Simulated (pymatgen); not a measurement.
# AlHO₂ seen with X-rays and with neutrons

Bohmite (AlHO₂), orthorhombic, space group Cmc2₁ (No. 36), a = 2.876 Å, b = 12.240 Å and c = 3.709 Å. The two patterns below are simulations from the same structure, for Mo Kα₁ radiation (0.7093 Å) and neutrons of 2.0775 Å (without magnetic scattering). The axis d doesn’t depend on the wavelength, so lines of the same planes stand at the same place.

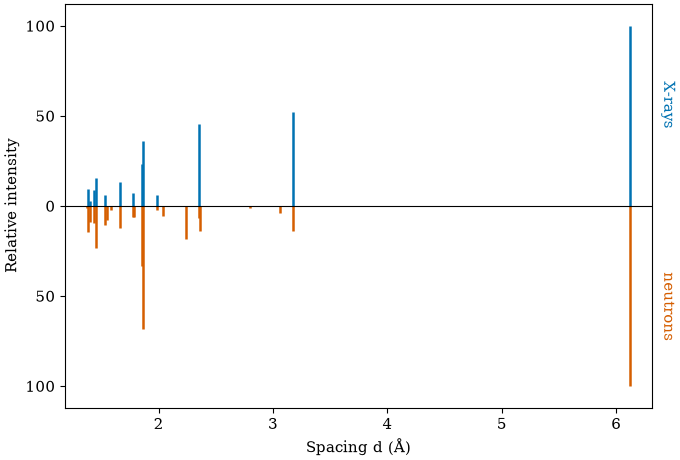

(020), at d = 6.120 Å, is the strongest line with both in the range shown. (150) goes from 36 % with X-rays to 68 % with neutrons. (130) goes from 46 % with X-rays to 7 % with neutrons. X-rays scatter from electrons, so Al with 13 of them outweighs H with 1, and the atoms' scattering falls off towards small d. Neutrons scatter from nuclei, without such a fall-off, and with scattering lengths that have nothing to do with the number of electrons: 3.4 fm for Al, 5.8 fm for O and −3.7 fm for H. The negative sign of H means a phase opposite to that of the other nuclei. The X-ray pattern was computed with B factors of 1.2 to 1.9 Å², the neutron pattern with B factors of 1.7 to 2.5 Å². Both patterns are scaled to their strongest line in the range shown; lines under about 2 % are missing.

Wall times of the underlying runs (pymatgen, AlHO2), all on 1 thread of Arm Neoverse V1, shared host:

| run | wall time |
| --- | --- |
| X-ray powder pattern | 1.5 s |
| neutron powder pattern | 1.5 s |
